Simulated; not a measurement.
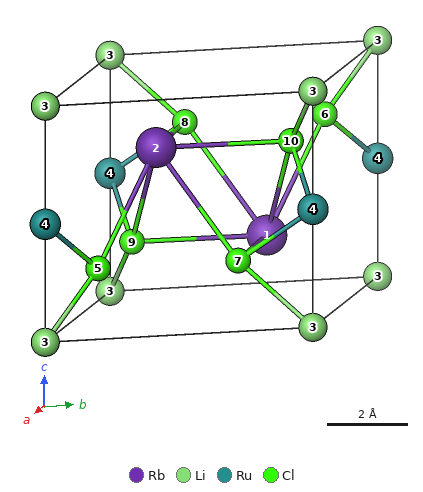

**Figure 1.** The starting structure (ball-and-stick view of the cell of the calculation, seen at an oblique angle; atoms are numbered from 1 in the order of the input).

# Geometry relaxation of Rb2LiRuCl6 (part 1 of 3)

The run: geometry relaxation of Rb2LiRuCl6 (P-3m1, 10 atoms in the cell). Method and program: DFT r2SCAN, scalar-relativistic, plane waves, PAW, spin-polarised.

The structure derives from a Materials Project entry. Figures and captions count atoms from 1; the log counts them from 0 in places.

### The input
```yaml
crystal:
  lattice:
    - [7.0018503586, 0.0, 0.0]
    - [-3.5009251793, 6.0637802841, 0.0]
    - [0.0, 0.0, 6.0254718212]
  atoms:
    - { symbol: Rb, position: [0.3333333333, 0.6666666667, 0.2679838613] }
    - { symbol: Rb, position: [0.6666666667, 0.3333333333, 0.7320161387] }
    - { symbol: Li, position: [0.0, 0.0, 0.0] }
    - { symbol: Ru, position: [0.0, 0.0, 0.5], spin: 0.81 }
    - { symbol: Cl, position: [0.8410497335, 0.1589502665, 0.2685998594] }
    - { symbol: Cl, position: [0.1589502665, 0.8410497335, 0.7314001406] }
    - { symbol: Cl, position: [0.8410497335, 0.682099467, 0.2685998594] }
    - { symbol: Cl, position: [0.1589502665, 0.317900533, 0.7314001406] }
    - { symbol: Cl, position: [0.317900533, 0.1589502665, 0.2685998594] }
    - { symbol: Cl, position: [0.682099467, 0.8410497335, 0.7314001406] }
basis:
  ecutwfc: 500
kpoints:
  mp_grid: { grid: [6, 6, 6] }
hamiltonian:
  xc: r2scan
scf:
  occupations: { method: gaussian, width: 0.01 }
output:
  forces: true
  stress: true
  eigenvalues: true
  populations: true
magnetization:
  spin_polarized: true
relax:
  adjacent_minimum: "off"
  f_tol: 0.02
  max_steps: 70
  cell: { stress_tol: 0.1 }
```

Run as:
```bash
dft run input.yaml --threads 2 --pin off --max-ram 5120MiB --backend cpu --events-out ev --progress --plain --runs-dir out
```

### The program's output
```
Engine: dft, aarch64-unknown-linux-gnu
Pseudopotentials: kind: paw
Pseudopotential: Rb, paw, valence charge 9, recommended cutoff 500 eV (meta_gga), Rb.paw
Pseudopotential: Li, paw, valence charge 3, recommended cutoff 500 eV (meta_gga), Li.paw
Pseudopotential: Ru, paw, valence charge 16, recommended cutoff 500 eV (meta_gga), Ru.paw
Pseudopotential: Cl, paw, valence charge 7, recommended cutoff 500 eV (meta_gga), Cl.paw
Functional definition: r2SCAN
  parameter k0 = 0.174
  parameter k1 = 0.065
  parameter a1 = 4.9479
  exchange = r2scan_x(k0 = k0, k1 = k1, a1 = a1)
  correlation = r2scan_c
Crystal: 10 atoms, lattice volume = 255.828 Å³
Basis set: ecut = 500 eV, 6483 PW (Γ), exchange–correlation on 216×216×180 points (64 copies of the dense FFT grid, shifted against one another)
Bands: 50, of which v1, the nominal top of the filled ones, is band 40 counted from 1 (39 counted from 0)
Symmetry: 12 space group operations
Space group: P-3m1 (ITA 164), of the structure as read, at distance tolerance 6.3e-5 Å
Magnetic group: BNS 164.85 (UNI 1315), of the structure as read, at distance tolerance 6.3e-5 Å
k-points: 34 of 216
Non-local potential: Rb, projectors of the file, l = 0: 3, l = 1: 2, l = 2: 2
Non-local potential: Li, projectors of the file, l = 0: 3, l = 1: 2, l = 2: 1
Non-local potential: Ru, projectors of the file, l = 0: 3, l = 1: 2, l = 2: 2, l = 3: 1
Non-local potential: Cl, projectors of the file, l = 0: 2, l = 1: 2, l = 2: 2
PAW form: soft (Blöchl's): semilocal exchange-correlation on the pseudo side does not see the compensation charge
PAW frozen core: Rb, regenerated for the run's functional (the file was generated under x = pbe(κ = 0.804, μ = 0.2195149727645171), c = pbe(β = 0.06672455060314922))
PAW frozen core: Ru, regenerated for the run's functional (the file was generated under x = pbe(κ = 0.804, μ = 0.2195149727645171), c = pbe(β = 0.06672455060314922))
PAW frozen core: Cl, regenerated for the run's functional (the file was generated under x = pbe(κ = 0.804, μ = 0.2195149727645171), c = pbe(β = 0.06672455060314922))
PAW one-centre angular grid: Rb, 302 points (default); XC on 160 Gauss nodes
PAW one-centre angular grid: Li, 302 points (default); XC on 327 of its mesh's 2665 points in the sphere
PAW one-centre angular grid: Ru, 590 points (default); XC on 160 Gauss nodes
PAW one-centre angular grid: Cl, 302 points (default); XC on 160 Gauss nodes
Initial density: superposition of atomic densities (chi_scale 0.1, normalization cell, long waves kept (reshape's long-wave potential 0.02 eV rms))
Starting moments: Σ|m| = 0.81 μB on 1 of 10 sites
Initial wavefunctions: pseudopotential atomic-orbital guess
Functional: x = r2scan, c = r2scan; τ floored in thin density (d = 2e-4 eV/Å³)
SCF iter   1: F=—  HF=-19171.585697 eV  |F-HF|=—  |Δ(HF+E_count)|=         —  Δρ=2.49e-2 (↑2.49e-2 ↓2.12e-2)  dr2=6.20e0  dr2_τ=5.88e-2  dr2_m=4.62e-2  M=1.000 μB ∫|m|=1.055 μB  β_m=1.00  ethr=3.10e-3  ⟨swp⟩=8.9  Hψ=15484  notcnv=0  defer=2
Mixer restart at iter 1: flushing history
preconditioner: auto → Kerker (q_TF=auto, 2.243 Å⁻¹)  [metal: Δε(μ)=0.002 eV  Ē_g=12.122 eV  σ=0.010 eV  W_gap=0.10  n_scr=46 (ndim 8)  ℏωp=18.7 eV  f_vac=0.003  D(μ)=15.34/eV (n_scr^D=150)]
spin=Collinear: Kerker preconditioning applied to the charge; magnetization (m = ρ↑ − ρ↓) channel mixes plain (no charge-response kernel on spin).
SCF iter   2: F=—  HF=-19171.060725 eV  |F-HF|=—  |Δ(HF+E_count)|=   5.25e-1  Δρ=1.73e-2 (↑1.73e-2 ↓1.67e-2)  dr2=3.94e0  dr2_τ=9.59e-3  dr2_m=3.11e-3  M=1.000 μB ∫|m|=1.072 μB  β_m=0.97  ethr=3.10e-3  ⟨swp⟩=2.9  Hψ=4582  notcnv=0  defer=276  κ⁻¹=1.0e0(r=1)
preconditioner: auto → Resta (q_TF=auto, 2.243 Å⁻¹)  ε∞=3.3  [insulator: Δε(μ)=0.011 eV  Ē_g=12.248 eV  σ=0.010 eV  W_gap=0.54  n_scr=46 (ndim 8)  ℏωp=18.7 eV  f_vac=0.006  D(μ)=11.90/eV (n_scr^D=94)  ε∞_Penn≈3.3]
spin=Collinear: Resta preconditioning applied to the charge; magnetization (m = ρ↑ − ρ↓) channel mixes plain (no charge-response kernel on spin).
SCF iter   3: F=—  HF=-19169.763232 eV  |F-HF|=—  |Δ(HF+E_count)|=    1.30e0  Δρ=6.79e-3 (↑5.02e-3 ↓6.79e-3)  dr2=6.48e-1  dr2_τ=3.06e-3  dr2_m=8.11e-3  M=1.000 μB ∫|m|=1.092 μB  β_m=1.00  ethr=3.10e-3  ⟨swp⟩=4.1  Hψ=6705  notcnv=0  defer=276  κ⁻¹=3.9e-2(r=2)
SCF iter   4: F=—  HF=-19169.552305 eV  |F-HF|=—  |Δ(HF+E_count)|=   2.11e-1  Δρ=4.69e-3 (↑4.69e-3 ↓4.43e-3)  dr2=2.45e-1  dr2_τ=1.93e-3  dr2_m=6.37e-4  M=1.000 μB ∫|m|=1.096 μB  β_m=1.00  ethr=8.21e-4  ⟨swp⟩=3.5  Hψ=6572  notcnv=0  defer=276  κ⁻¹=1.5e-2(r=3)
SCF iter   5: F=—  HF=-19169.536049 eV  |F-HF|=—  |Δ(HF+E_count)|=         —  Δρ=1.86e-3 (↑1.70e-3 ↓1.86e-3)  dr2=3.62e-2  dr2_τ=3.12e-4  dr2_m=1.02e-3  M=1.000 μB ∫|m|=1.117 μB  β_m=1.00  ethr=3.10e-4  ⟨swp⟩=3.3  Hψ=6010  notcnv=0  defer=276
Mixer restart at iter 5: flushing history
SCF iter   6: F=—  HF=-19169.541319 eV  |F-HF|=—  |Δ(HF+E_count)|=   5.27e-3  Δρ=1.33e-3 (↑1.29e-3 ↓1.33e-3)  dr2=2.32e-2  dr2_τ=1.72e-4  dr2_m=9.61e-5  M=1.000 μB ∫|m|=1.111 μB  β_m=1.00  ethr=4.58e-5  ⟨swp⟩=2.1  Hψ=3830  notcnv=0  defer=276  κ⁻¹=1.0e0(r=1)
SCF iter   7: F=—  HF=-19169.546842 eV  |F-HF|=—  |Δ(HF+E_count)|=   5.52e-3  Δρ=4.19e-4 (↑4.19e-4 ↓4.07e-4)  dr2=1.54e-3  dr2_τ=2.38e-5  dr2_m=1.74e-4  M=1.000 μB ∫|m|=1.097 μB  β_m=1.00  ethr=2.94e-5  ⟨swp⟩=3.1  Hψ=6363  notcnv=0  defer=276  κ⁻¹=2.0e-2(r=2)
SCF iter   8: F=—  HF=-19169.548104 eV  |F-HF|=—  |Δ(HF+E_count)|=   1.26e-3  Δρ=1.94e-4 (↑1.87e-4 ↓1.94e-4)  dr2=1.73e-4  dr2_τ=5.09e-6  dr2_m=2.04e-5  M=1.000 μB ∫|m|=1.099 μB  β_m=1.00  ethr=1.95e-6  ⟨swp⟩=2.2  Hψ=6406  notcnv=0  defer=276  κ⁻¹=3.3e-3(r=3)
SCF iter   9: F=—  HF=-19169.548366 eV  |F-HF|=—  |Δ(HF+E_count)|=   2.62e-4  Δρ=9.59e-5 (↑9.59e-5 ↓8.56e-5)  dr2=5.29e-5  dr2_τ=1.19e-6  dr2_m=3.30e-7  M=1.000 μB ∫|m|=1.104 μB  β_m=1.00  ethr=2.19e-7  ⟨swp⟩=2.0  Hψ=6256  notcnv=0  defer=276  κ⁻¹=8.3e-4(r=4)
SCF iter  10: F=—  HF=-19169.548440 eV  |F-HF|=—  |Δ(HF+E_count)|=   7.45e-5  Δρ=4.49e-5 (↑4.49e-5 ↓3.59e-5)  dr2=1.03e-5  dr2_τ=2.59e-7  dr2_m=9.33e-7  M=1.000 μB ∫|m|=1.106 μB  β_m=1.00  ethr=6.70e-8  ⟨swp⟩=2.0  Hψ=5206  notcnv=0  defer=276  κ⁻¹=3.4e-4(r=5)
SCF iter  11: F=—  HF=-19169.548457 eV  |F-HF|=—  |Δ(HF+E_count)|=   1.70e-5  Δρ=1.65e-5 (↑1.65e-5 ↓1.57e-5)  dr2=2.27e-6  dr2_τ=2.79e-8  dr2_m=1.01e-7  M=1.000 μB ∫|m|=1.105 μB  β_m=1.00  ethr=1.30e-8  ⟨swp⟩=2.0  Hψ=6094  notcnv=0  defer=276  κ⁻¹=3.5e-5(r=6)
SCF iter  12: F=—  HF=-19169.548459 eV  |F-HF|=—  |Δ(HF+E_count)|=   1.37e-6  Δρ=7.00e-6 (↑5.64e-6 ↓7.00e-6)  dr2=3.70e-7  dr2_τ=4.00e-9  dr2_m=1.87e-8  M=1.000 μB ∫|m|=1.104 μB  β_m=1.00  ethr=2.87e-9  ⟨swp⟩=2.0  Hψ=6082  notcnv=0  defer=276  κ⁻¹=7.8e-6(r=7)
SCF iter  13: F=—  HF=-19169.548459 eV  |F-HF|=—  |Δ(HF+E_count)|=   9.58e-8  Δρ=4.08e-6 (↑3.24e-6 ↓4.08e-6)  dr2=8.26e-8  dr2_τ=1.81e-9  dr2_m=9.61e-9  M=1.000 μB ∫|m|=1.104 μB  β_m=1.00  ethr=4.69e-10  ⟨swp⟩=2.8  Hψ=6048  notcnv=0  defer=276  κ⁻¹=2.0e-6(r=8)
SCF iter  14: F=—  HF=-19169.548459 eV  |F-HF|=—  |Δ(HF+E_count)|=   1.21e-7  Δρ=1.56e-6 (↑1.32e-6 ↓1.56e-6)  dr2=1.47e-8  dr2_τ=2.81e-10  dr2_m=7.42e-10  M=1.000 μB ∫|m|=1.104 μB  β_m=1.00  ethr=1.05e-10  ⟨swp⟩=2.0  Hψ=6091  notcnv=0  defer=276  κ⁻¹=1.7e-7(r=8)
SCF iter  15: F=-19169.548459 eV  HF=-19169.548459 eV  |F-HF|=2.68e-9  |Δ(HF+E_count)|=   1.95e-8  Δρ=1.13e-6 (↑7.11e-7 ↓1.13e-6)  dr2=8.38e-9  dr2_τ=9.20e-11  dr2_m=4.09e-10  M=1.000 μB ∫|m|=1.104 μB  ethr=1.86e-11  ⟨swp⟩=13.1  Hψ=16667  notcnv=0
SCF 1 converged in 15 iterations: F = -19169.548459 eV  dr2 = 8.38e-9
  greatest PAW one-centre occupation: 0.999 electrons in one spin orbital (limit 2), on the Li atom at site 2 (counted from 0), in its partial waves of l = 0
relax step   1: F+E_penalty+E_count = -19169.54845891 eV  Δ(F+E_penalty+E_count) = +0.000e0 eV  max|allowed force component| = 2.782e-2 eV/Å  Δτ_max = 0.0000 Å  P = -0.192 GPa  Ω = 255.828 Å³  (15 SCF iters, dr2 threshold 1.00e-7 eV, accepted)
Crystal: 10 atoms, lattice volume = 254.506 Å³
Basis set: ecut = 500 eV, 6459 PW (Γ), exchange–correlation on 216×216×180 points (64 copies of the dense FFT grid, shifted against one another)
Initial density: handed on by an earlier stage of this run
Starting moments: Σ|m| = 0.81 μB on 1 of 10 sites; this step starts from the density that it was given
Initial wavefunctions: those handed on with the density
iter 1 solved again at ethr=5.93e-7 eV; its pass at ethr=3.10e-3 eV (dr2=4.68e-4 eV) is discarded
SCF iter   1: F=—  HF=-19169.548375 eV  |F-HF|=—  |Δ(HF+E_count)|=         —  Δρ=2.41e-4 (↑2.41e-4 ↓2.28e-4)  dr2=3.84e-4  dr2_τ=9.13e-4  dr2_m=4.73e-6  M=1.000 μB ∫|m|=1.103 μB  β_m=1.00  ethr=5.93e-7  ⟨swp⟩=4.5  Hψ=17125  notcnv=0
preconditioner: auto → Kerker (q_TF=auto, 2.138 Å⁻¹)  [metal: Δε(μ)=0.006 eV  Ē_g=12.486 eV  σ=0.010 eV  W_gap=0.31  n_scr=46 (ndim 8)  ℏωp=18.8 eV  f_vac=0.051  D(μ)=13.07/eV (n_scr^D=130)]
spin=Collinear: Kerker preconditioning applied to the charge; magnetization (m = ρ↑ − ρ↓) channel mixes plain (no charge-response kernel on spin).
SCF iter   2: F=—  HF=-19169.550596 eV  |F-HF|=—  |Δ(HF+E_count)|=   2.22e-3  Δρ=1.78e-4 (↑1.78e-4 ↓1.72e-4)  dr2=2.41e-4  dr2_τ=2.25e-6  dr2_m=7.78e-7  M=1.000 μB ∫|m|=1.104 μB  β_m=1.00  ethr=4.86e-7  ⟨swp⟩=3.5  Hψ=7217  notcnv=0  κ⁻¹=1.0e0(r=1)
SCF iter   3: F=—  HF=-19169.550589 eV  |F-HF|=—  |Δ(HF+E_count)|=   6.69e-6  Δρ=1.26e-4 (↑1.26e-4 ↓1.23e-4)  dr2=1.35e-4  dr2_τ=6.32e-7  dr2_m=6.35e-8  M=1.000 μB ∫|m|=1.104 μB  β_m=1.00  ethr=3.05e-7  ⟨swp⟩=1.0  Hψ=3400  notcnv=0  κ⁻¹=2.2e-2(r=2)
SCF iter   4: F=—  HF=-19169.550590 eV  |F-HF|=—  |Δ(HF+E_count)|=   1.02e-6  Δρ=4.39e-5 (↑4.03e-5 ↓4.39e-5)  dr2=3.04e-5  dr2_τ=1.19e-7  dr2_m=9.16e-8  M=1.000 μB ∫|m|=1.104 μB  β_m=1.00  ethr=1.70e-7  ⟨swp⟩=2.3  Hψ=5111  notcnv=0  κ⁻¹=1.6e-3(r=3)
SCF iter   5: F=—  HF=-19169.550599 eV  |F-HF|=—  |Δ(HF+E_count)|=   8.18e-6  Δρ=2.63e-5 (↑2.47e-5 ↓2.63e-5)  dr2=1.49e-5  dr2_τ=3.20e-8  dr2_m=1.19e-8  M=1.000 μB ∫|m|=1.104 μB  β_m=1.00  ethr=3.84e-8  ⟨swp⟩=1.9  Hψ=3541  notcnv=0  κ⁻¹=1.0e-3(r=4)
SCF iter   6: F=—  HF=-19169.550605 eV  |F-HF|=—  |Δ(HF+E_count)|=   6.34e-6  Δρ=1.79e-5 (↑1.74e-5 ↓1.79e-5)  dr2=3.52e-6  dr2_τ=2.78e-8  dr2_m=2.89e-8  M=1.000 μB ∫|m|=1.104 μB  β_m=1.00  ethr=1.89e-8  ⟨swp⟩=2.0  Hψ=6044  notcnv=0  κ⁻¹=8.9e-5(r=5)
SCF iter   7: F=—  HF=-19169.550605 eV  |F-HF|=—  |Δ(HF+E_count)|=   6.00e-8  Δρ=7.60e-6 (↑6.73e-6 ↓7.60e-6)  dr2=7.10e-7  dr2_τ=1.14e-8  dr2_m=1.38e-8  M=1.000 μB ∫|m|=1.104 μB  β_m=1.00  ethr=4.46e-9  ⟨swp⟩=2.0  Hψ=5175  notcnv=0  κ⁻¹=3.9e-5(r=6)
SCF iter   8: F=—  HF=-19169.550605 eV  |F-HF|=—  |Δ(HF+E_count)|=   2.01e-7  Δρ=4.23e-6 (↑4.04e-6 ↓4.23e-6)  dr2=1.33e-7  dr2_τ=1.85e-9  dr2_m=5.61e-9  M=1.000 μB ∫|m|=1.104 μB  β_m=1.00  ethr=8.98e-10  ⟨swp⟩=2.0  Hψ=5585  notcnv=0  κ⁻¹=3.2e-5(r=7)
SCF iter   9: F=—  HF=-19169.550605 eV  |F-HF|=—  |Δ(HF+E_count)|=   2.10e-7  Δρ=2.73e-6 (↑2.58e-6 ↓2.73e-6)  dr2=5.83e-8  dr2_τ=7.77e-10  dr2_m=7.86e-10  M=1.000 μB ∫|m|=1.104 μB  β_m=1.00  ethr=1.68e-10  ⟨swp⟩=2.2  Hψ=5989  notcnv=0  κ⁻¹=1.0e-5(r=8)
SCF iter  10: F=—  HF=-19169.550605 eV  |F-HF|=—  |Δ(HF+E_count)|=   2.89e-7  Δρ=4.69e-6 (↑3.98e-6 ↓4.69e-6)  dr2=3.74e-7  dr2_τ=2.56e-9  dr2_m=1.30e-9  M=1.000 μB ∫|m|=1.104 μB  β_m=1.00  ethr=7.38e-11  ⟨swp⟩=2.0  Hψ=6065  notcnv=0  κ⁻¹=1.1e-5(r=8)
SCF iter  11: F=-19169.550605 eV  HF=-19169.550605 eV  |F-HF|=1.20e-7  |Δ(HF+E_count)|=   3.35e-8  Δρ=2.83e-6 (↑2.43e-6 ↓2.83e-6)  dr2=1.47e-7  dr2_τ=7.98e-10  dr2_m=4.71e-10  M=1.000 μB ∫|m|=1.104 μB  ethr=7.38e-11  ⟨swp⟩=2.8  Hψ=9926  notcnv=0
SCF 2 converged in 11 iterations: F = -19169.550605 eV  dr2 = 1.47e-7
relax step   2: F+E_penalty+E_count = -19169.55060497 eV  Δ(F+E_penalty+E_count) = -2.146e-3 eV  max|allowed force component| = 7.699e-3 eV/Å  Δτ_max = 0.0058 Å  P = -0.062 GPa  Ω = 254.506 Å³  energy of the carried Pulay correction = +1.701e-4 eV  (11 SCF iters, dr2 threshold 3.52e-7 eV, accepted)
Crystal: 10 atoms, lattice volume = 253.749 Å³
Basis set: ecut = 500 eV, 6435 PW (Γ), exchange–correlation on 216×216×180 points (64 copies of the dense FFT grid, shifted against one another)
iter 1 solved again at ethr=1.94e-7 eV; its pass at ethr=3.10e-3 eV (dr2=1.53e-4 eV) is discarded
SCF iter   1: F=—  HF=-19169.550357 eV  |F-HF|=—  |Δ(HF+E_count)|=         —  Δρ=1.15e-4 (↑1.15e-4 ↓1.11e-4)  dr2=1.29e-4  dr2_τ=2.69e-4  dr2_m=1.19e-6  M=1.000 μB ∫|m|=1.103 μB  β_m=1.00  ethr=1.94e-7  ⟨swp⟩=3.5  Hψ=16735  notcnv=0
preconditioner: auto → Kerker (q_TF=auto, 2.140 Å⁻¹)  [metal: Δε(μ)=0.006 eV  Ē_g=12.491 eV  σ=0.010 eV  W_gap=0.31  n_scr=46 (ndim 8)  ℏωp=18.8 eV  f_vac=0.050  D(μ)=12.75/eV (n_scr^D=130)]
spin=Collinear: Kerker preconditioning applied to the charge; magnetization (m = ρ↑ − ρ↓) channel mixes plain (no charge-response kernel on spin).
SCF iter   2: F=—  HF=-19169.551026 eV  |F-HF|=—  |Δ(HF+E_count)|=   6.69e-4  Δρ=8.36e-5 (↑8.36e-5 ↓8.29e-5)  dr2=7.08e-5  dr2_τ=5.36e-7  dr2_m=1.83e-7  M=1.000 μB ∫|m|=1.103 μB  β_m=1.00  ethr=1.63e-7  ⟨swp⟩=2.0  Hψ=6801  notcnv=0  κ⁻¹=1.0e0(r=1)
SCF iter   3: F=—  HF=-19169.551022 eV  |F-HF|=—  |Δ(HF+E_count)|=   4.05e-6  Δρ=5.55e-5 (↑5.49e-5 ↓5.55e-5)  dr2=3.83e-5  dr2_τ=1.65e-7  dr2_m=1.66e-8  M=1.000 μB ∫|m|=1.103 μB  β_m=1.00  ethr=8.96e-8  ⟨swp⟩=1.0  Hψ=3400  notcnv=0  κ⁻¹=2.1e-2(r=2)
SCF iter   4: F=—  HF=-19169.551015 eV  |F-HF|=—  |Δ(HF+E_count)|=   6.70e-6  Δρ=1.97e-5 (↑1.90e-5 ↓1.97e-5)  dr2=5.77e-6  dr2_τ=3.68e-8  dr2_m=5.21e-8  M=1.000 μB ∫|m|=1.103 μB  β_m=1.00  ethr=4.85e-8  ⟨swp⟩=2.0  Hψ=5206  notcnv=0  κ⁻¹=1.2e-3(r=3)
SCF iter   5: F=—  HF=-19169.551015 eV  |F-HF|=—  |Δ(HF+E_count)|=   3.07e-7  Δρ=1.34e-5 (↑1.27e-5 ↓1.34e-5)  dr2=2.68e-6  dr2_τ=1.36e-8  dr2_m=5.08e-9  M=1.000 μB ∫|m|=1.103 μB  β_m=1.00  ethr=7.30e-9  ⟨swp⟩=1.0  Hψ=3400  notcnv=0  κ⁻¹=7.5e-4(r=4)
SCF iter   6: F=—  HF=-19169.551015 eV  |F-HF|=—  |Δ(HF+E_count)|=   7.51e-8  Δρ=8.35e-6 (↑7.99e-6 ↓8.35e-6)  dr2=5.94e-7  dr2_τ=5.91e-9  dr2_m=1.24e-8  M=1.000 μB ∫|m|=1.103 μB  β_m=1.00  ethr=3.40e-9  ⟨swp⟩=2.0  Hψ=5954  notcnv=0  κ⁻¹=1.1e-4(r=5)
SCF iter   7: F=—  HF=-19169.551015 eV  |F-HF|=—  |Δ(HF+E_count)|=   2.88e-7  Δρ=4.59e-6 (↑4.39e-6 ↓4.59e-6)  dr2=2.87e-7  dr2_τ=2.37e-9  dr2_m=1.40e-9  M=1.000 μB ∫|m|=1.103 μB  β_m=1.00  ethr=7.52e-10  ⟨swp⟩=2.0  Hψ=6073  notcnv=0  κ⁻¹=5.6e-5(r=6)
SCF iter   8: F=—  HF=-19169.551015 eV  |F-HF|=—  |Δ(HF+E_count)|=   6.69e-8  Δρ=2.12e-6 (↑2.12e-6 ↓1.86e-6)  dr2=1.06e-7  dr2_τ=2.86e-10  dr2_m=2.33e-9  M=1.000 μB ∫|m|=1.103 μB  β_m=1.00  ethr=3.63e-10  ⟨swp⟩=2.1  Hψ=6005  notcnv=0  κ⁻¹=2.3e-5(r=7)
SCF iter   9: F=-19169.551015 eV  HF=-19169.551015 eV  |F-HF|=1.32e-9  |Δ(HF+E_count)|=   1.27e-8  Δρ=1.44e-6 (↑1.35e-6 ↓1.44e-6)  dr2=2.16e-8  dr2_τ=2.44e-10  dr2_m=8.94e-10  M=1.000 μB ∫|m|=1.103 μB  ethr=3.57e-11  ⟨swp⟩=4.7  Hψ=14611  notcnv=0
SCF 3 converged in 9 iterations: F = -19169.551015 eV  dr2 = 2.16e-8
relax step   3: F+E_penalty+E_count = -19169.55101540 eV  Δ(F+E_penalty+E_count) = -4.104e-4 eV  max|allowed force component| = 3.172e-3 eV/Å  Δτ_max = 0.0029 Å  P = -0.007 GPa  Ω = 253.749 Å³  energy of the carried Pulay correction = +2.680e-4 eV  (9 SCF iters, dr2 threshold 2.82e-8 eV, accepted)
Initial wavefunctions: pseudopotential atomic-orbital guess (no wavefunctions were taken with the density)
iter 1 solved again at ethr=2.46e-7 eV; its pass at ethr=3.10e-3 eV (dr2=1.95e-4 eV) is discarded
```

The r2SCAN cell relaxation behind this (10 atoms in its input) took 5.9 min of wall time on 2 threads of Arm Neoverse V1, with a peak memory of 1.6 GiB. The host was shared with other jobs. The program was a development build.
